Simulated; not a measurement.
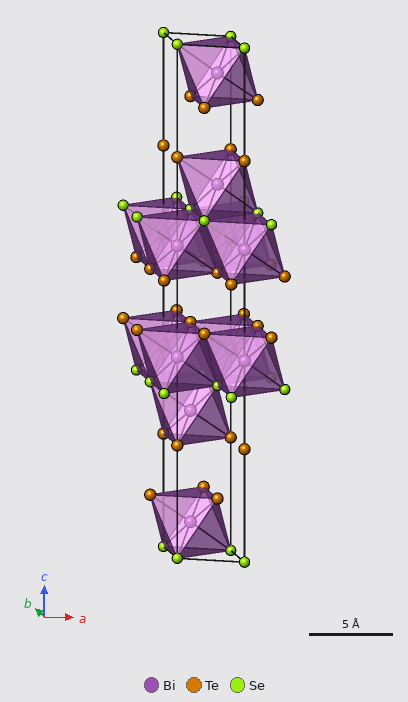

The structure as given in the input (polyhedral view of the cell 3 times as large as that of the calculation, set on its symmetry axes, seen slightly off an axis; polyhedra are completed across the faces of the cell).

# Two runs on Bi2Te2Se

System: Bi2Te2Se (R-3m, 5 atoms in the cell).
Method of the first run: DFT, r2SCAN, plane waves, PAW, no spin polarisation.

The structure derives from a Materials Project entry. The geometry comes from this level: r2SCAN. Text and figures count atoms from 1; the logs count them from 0 in places.

The input, the first run:
```yaml
crystal:
  lattice:
    - [2.162650783, 1.2486070117, 10.5954947391]
    - [-2.162650783, 1.2486070117, 10.5954947391]
    - [0.0, -2.4972140235, 10.5954947391]
  atoms:
    - { symbol: Bi, position: [0.6081876655, 0.6081876655, 0.6081876655] }
    - { symbol: Bi, position: [0.3918123345, 0.3918123345, 0.3918123345] }
    - { symbol: Te, position: [0.2197648594, 0.2197648594, 0.2197648594] }
    - { symbol: Te, position: [0.7802351406, 0.7802351406, 0.7802351406] }
    - { symbol: Se, position: [0.0, 0.0, 0.0] }
kpoints:
  mp_grid: { grid: [6, 6, 6] }
hamiltonian:
  xc: r2scan
scf:
  occupations: { method: fixed }
  n_extra_bands: 5
output:
  forces: true
  stress: true
  eigenvalues: true
```

Command:
```bash
dft run input.yaml --threads 2 --pin off --max-ram 3686MiB --backend cpu --events-out ev --progress --plain --runs-dir out
```

Hardware: 2 threads of Intel Xeon @ 2.50GHz (Skylake/Cascade Lake), 189 GiB of memory available, shared host.

Output, shortened to warnings, some set-up lines, iterations and results (the first run):
```
Basis set: ecut = 500 eV, 4341 PW (Γ), FFT grids on a1−a3, a2−a3, a3, exchange–correlation on 128×128×320 points (64 copies of the dense FFT grid, shifted against one another)
Symmetry: 12 space group operations
k-points: 32 of 216
Initial density: superposition of atomic densities (neutral atoms: chi_scale 0, normalization atom), corrected by the library's trained network
[...]
SCF iter   1: F=—  HF=-44291.588151 eV  |F-HF|=—  |Δ(HF+E_count)|=         —  Δρ=3.68e-3  dr2=3.30e-2  dr2_τ=8.39e-3  ethr=1.77e-3  ⟨swp⟩=5.1  Hψ=4870  notcnv=0  defer=75
SCF iter   2: F=—  HF=-44291.599164 eV  |F-HF|=—  |Δ(HF+E_count)|=   1.10e-2  Δρ=1.96e-3  dr2=8.03e-3  dr2_τ=2.43e-4  ethr=4.23e-5  ⟨swp⟩=2.8  Hψ=3019  notcnv=0  defer=94
SCF iter   3: F=—  HF=-44291.599904 eV  |F-HF|=—  |Δ(HF+E_count)|=   7.40e-4  Δρ=6.76e-4  dr2=1.63e-3  dr2_τ=4.62e-5  ethr=1.03e-5  ⟨swp⟩=3.9  Hψ=2711  notcnv=0  defer=92
SCF iter   4: F=—  HF=-44291.599948 eV  |F-HF|=—  |Δ(HF+E_count)|=   4.31e-5  Δρ=2.90e-4  dr2=1.88e-4  dr2_τ=3.58e-6  ethr=2.09e-6  ⟨swp⟩=2.0  Hψ=1781  notcnv=0  defer=92
SCF iter   5: F=—  HF=-44291.599996 eV  |F-HF|=—  |Δ(HF+E_count)|=   4.88e-5  Δρ=9.81e-5  dr2=2.62e-5  dr2_τ=2.87e-7  ethr=2.41e-7  ⟨swp⟩=2.0  Hψ=1790  notcnv=0  defer=65
SCF iter   6: F=—  HF=-44291.600064 eV  |F-HF|=—  |Δ(HF+E_count)|=   6.78e-5  Δρ=2.71e-5  dr2=1.51e-6  dr2_τ=3.17e-8  ethr=3.36e-8  ⟨swp⟩=2.0  Hψ=1662  notcnv=0  defer=34
SCF iter   7: F=-44291.600065 eV  HF=-44291.600065 eV  |F-HF|=4.92e-8  |Δ(HF+E_count)|=   9.42e-7  Δρ=6.61e-6  dr2=9.85e-8  dr2_τ=4.46e-9  ethr=1.28e-10  ⟨swp⟩=10.8  Hψ=8980  …
SCF 1 converged in 7 iterations: F = -44291.600065 eV  dr2 = 9.85e-8
SCF converged after 7 iterations
Free energy (F): -44291.600065 eV
Harris-Foulkes:  -44291.600065 eV  (|F-HF|=4.92e-8)
Internal energy: -44291.600065 eV  (E = F + TS)
E sigma→0 (E₀):  -44291.600065 eV
Fermi energy:    7.779348 eV
--- Per-component energies (eV) ---
  E_band       = -1238.223543
  E_kinetic    = 1077.900547
  E_local      = -9064.905307  (includes V_loc(G=0)·N_el)
  E_nonlocal   = -90.301901
  E_hartree    = 4303.782522
  E_xc         = -610.612848
  E_vxc        = -641.910285  (∫ρ·V_xc dr)
  E_paw        = -32674.378042  (= ΣΔE_a)
  E_vpaw       = -1166.903570  (= ΣTr[D̂ρ^β])
  E_aug_tail   = -0.000828  (compensation charges beyond the density's cutoff)
  E_vtau       = 40.339351  (kinetic-family band-sum trace: ∫τ·v_τ [+ j·A + Jᵃ·Aᵃ] dr)
  E_ewald      = -7233.640243
  E_core_change = 0.556035  (= ΣΔE_core)
  E_smearing   = -0.000000  (= −TS)
  E_closure    = -0.000000  (closes the sum)
  Σ components = -44291.600065   (vs F -44291.600065, Δ=0.00e0)
--- Forces (eV/Å), atoms counted from 1 ---
  atom   1  Bi     0.00000000    -0.00000000     0.00314547
  atom   2  Bi    -0.00000000     0.00000000    -0.00314547
  atom   3  Te     0.00000000     0.00000000    -0.00087704
  atom   4  Te    -0.00000000    -0.00000000     0.00087704
  atom   5  Se    -0.00000000     0.00000000     0.00000000
  max |Σ_I F_I| component: 9.76e-19 eV/Å
--- Stress (GPa, compression-positive) ---
       -0.005627       0.000000      -0.000000
        0.000000      -0.005627      -0.000000
       -0.000000      -0.000000      -0.001145
  P = ⅓ Tr σ = -0.0041 GPa (-0.041 kbar)
```

For the second run the input was changed thus:
```diff
-    - [2.162650783, 1.2486070117, 10.5954947391]
-    - [-2.162650783, 1.2486070117, 10.5954947391]
-    - [0.0, -2.4972140235, 10.5954947391]
+    - [2.2050664688, 1.2730957193, 10.8033022959]
+    - [-2.2050664688, 1.2730957193, 10.8033022959]
+    - [0.0, -2.5461914387, 10.8033022959]
```

Predict how the results change.

With the same functional and potentials, the second run lies 17.8 meV per atom higher. The pressure goes from 0.00 to −2.63 GPa. The largest force goes from 0.003 to 0.440 eV/Å. The volume per atom goes from 34.33 to 36.39 Å³. The cell is scaled evenly with the atoms at fixed fractional positions, so −ΔP/Δ ln V estimates the bulk modulus midway between the two volumes: about 45 GPa. The SCF takes 8 iterations against 7. The plane waves at Γ go from 4341 to 4557.

Output, shortened to warnings, some set-up lines, iterations and results (the second run):
```
Basis set: ecut = 500 eV, 4557 PW (Γ), FFT grids on a1−a3, a2−a3, a3, exchange–correlation on 144×144×324 points (64 copies of the dense FFT grid, shifted against one another)
Symmetry: 12 space group operations
k-points: 32 of 216
Initial density: superposition of atomic densities (neutral atoms: chi_scale 0, normalization atom), corrected by the library's trained network
[...]
SCF iter   1: F=—  HF=-44291.506948 eV  |F-HF|=—  |Δ(HF+E_count)|=         —  Δρ=3.80e-3  dr2=4.04e-2  dr2_τ=8.43e-3  ethr=1.77e-3  ⟨swp⟩=5.0  Hψ=4842  notcnv=0  defer=70
SCF iter   2: F=—  HF=-44291.510092 eV  |F-HF|=—  |Δ(HF+E_count)|=   3.14e-3  Δρ=1.89e-3  dr2=7.44e-3  dr2_τ=3.09e-4  ethr=5.18e-5  ⟨swp⟩=2.6  Hψ=3005  notcnv=0  defer=93
SCF iter   3: F=—  HF=-44291.510795 eV  |F-HF|=—  |Δ(HF+E_count)|=   7.03e-4  Δρ=6.63e-4  dr2=1.08e-3  dr2_τ=4.04e-5  ethr=9.54e-6  ⟨swp⟩=3.3  Hψ=2704  notcnv=0  defer=92
SCF iter   4: F=—  HF=-44291.510926 eV  |F-HF|=—  |Δ(HF+E_count)|=   1.31e-4  Δρ=2.73e-4  dr2=2.10e-4  dr2_τ=3.19e-6  ethr=1.38e-6  ⟨swp⟩=2.2  Hψ=2086  notcnv=0  defer=92
SCF iter   5: F=—  HF=-44291.510967 eV  |F-HF|=—  |Δ(HF+E_count)|=   4.14e-5  Δρ=9.48e-5  dr2=5.42e-5  dr2_τ=3.01e-7  ethr=2.69e-7  ⟨swp⟩=2.0  Hψ=1762  notcnv=0  defer=54
SCF iter   6: F=—  HF=-44291.510937 eV  |F-HF|=—  |Δ(HF+E_count)|=   3.03e-5  Δρ=2.96e-5  dr2=2.07e-6  dr2_τ=3.91e-8  ethr=6.95e-8  ⟨swp⟩=2.0  Hψ=1616  notcnv=0  defer=33
SCF iter   7: F=—  HF=-44291.510938 eV  |F-HF|=—  |Δ(HF+E_count)|=   1.15e-6  Δρ=7.09e-6  dr2=1.31e-7  dr2_τ=4.92e-9  ethr=2.65e-9  ⟨swp⟩=2.0  Hψ=2464  notcnv=0  defer=34
SCF iter   8: F=-44291.510938 eV  HF=-44291.510938 eV  |F-HF|=4.23e-9  |Δ(HF+E_count)|=   1.17e-8  Δρ=2.08e-6  dr2=9.55e-9  dr2_τ=1.08e-10  ethr=1.28e-10  ⟨swp⟩=11.9  Hψ=7431 …
SCF 1 converged in 8 iterations: F = -44291.510938 eV  dr2 = 9.55e-9
SCF converged after 8 iterations
Free energy (F): -44291.510938 eV
Harris-Foulkes:  -44291.510938 eV  (|F-HF|=4.23e-9)
Internal energy: -44291.510938 eV  (E = F + TS)
E sigma→0 (E₀):  -44291.510938 eV
Fermi energy:    6.909640 eV
--- Per-component energies (eV) ---
  E_band       = -1293.705007
  E_kinetic    = 1073.807731
  E_local      = -9284.745164  (includes V_loc(G=0)·N_el)
  E_nonlocal   = -90.510050
  E_hartree    = 4386.926268
  E_xc         = -608.445711
  E_vxc        = -639.033972  (∫ρ·V_xc dr)
  E_paw        = -32674.602086  (= ΣΔE_a)
  E_vpaw       = -1167.450928  (= ΣTr[D̂ρ^β])
  E_aug_tail   = -0.000829  (compensation charges beyond the density's cutoff)
  E_vtau       = 40.380654  (kinetic-family band-sum trace: ∫τ·v_τ [+ j·A + Jᵃ·Aᵃ] dr)
  E_ewald      = -7094.497131
  E_core_change = 0.556035  (= ΣΔE_core)
  E_smearing   = -0.000000  (= −TS)
  E_closure    = 0.000000  (closes the sum)
  Σ components = -44291.510938   (vs F -44291.510938, Δ=0.00e0)
--- Forces (eV/Å), atoms counted from 1 ---
  atom   1  Bi     0.00000000     0.00000000    -0.17430456
  atom   2  Bi    -0.00000000    -0.00000000     0.17430456
  atom   3  Te     0.00000000    -0.00000000     0.44046799
  atom   4  Te    -0.00000000     0.00000000    -0.44046799
  atom   5  Se    -0.00000000    -0.00000000     0.00000000
  max |Σ_I F_I| component: 2.02e-28 eV/Å
--- Stress (GPa, compression-positive) ---
       -2.640853       0.000000       0.000000
        0.000000      -2.640853      -0.000000
        0.000000      -0.000000      -2.593847
  P = ⅓ Tr σ = -2.6252 GPa (-26.252 kbar)
```

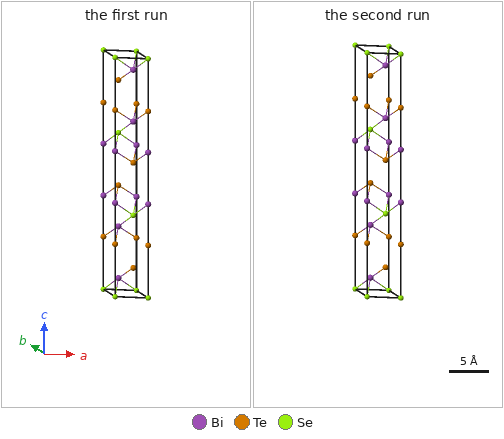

The two input geometries at one scale (ball-and-stick view of the cell 3 times as large as that of the calculation, set on its symmetry axes, seen slightly off an axis). The atoms keep their places relative to the cell (all moves are under 0.005 Å). Cell: a = b 4.325 → 4.410 Å (+2.0 %), c 31.786 → 32.410 Å (+2.0 %). Volume +6.0 %. Among the contacts that change: Bi–Se 3.113 → 3.174 Å, Bi–Te 3.050 → 3.110 Å.

The two runs side by side:

```tsv
quantity	the first run	the second run
outcome	converged	converged
free energy per atom (eV)	−8858.3200	−8858.3022
gap on the mesh (eV)	0.73	0.75
pressure (GPa)	0.00	−2.63
volume per atom (Å³)	34.33	36.39
largest force (eV/Å)	0.003	0.440
SCF iterations	7	8
irreducible k-points	32	32
plane waves at Γ	4341	4557
wall time (shared host)	32 s	37 s
```

For both runs: Spin–orbit coupling is left out, which matters for Bi.
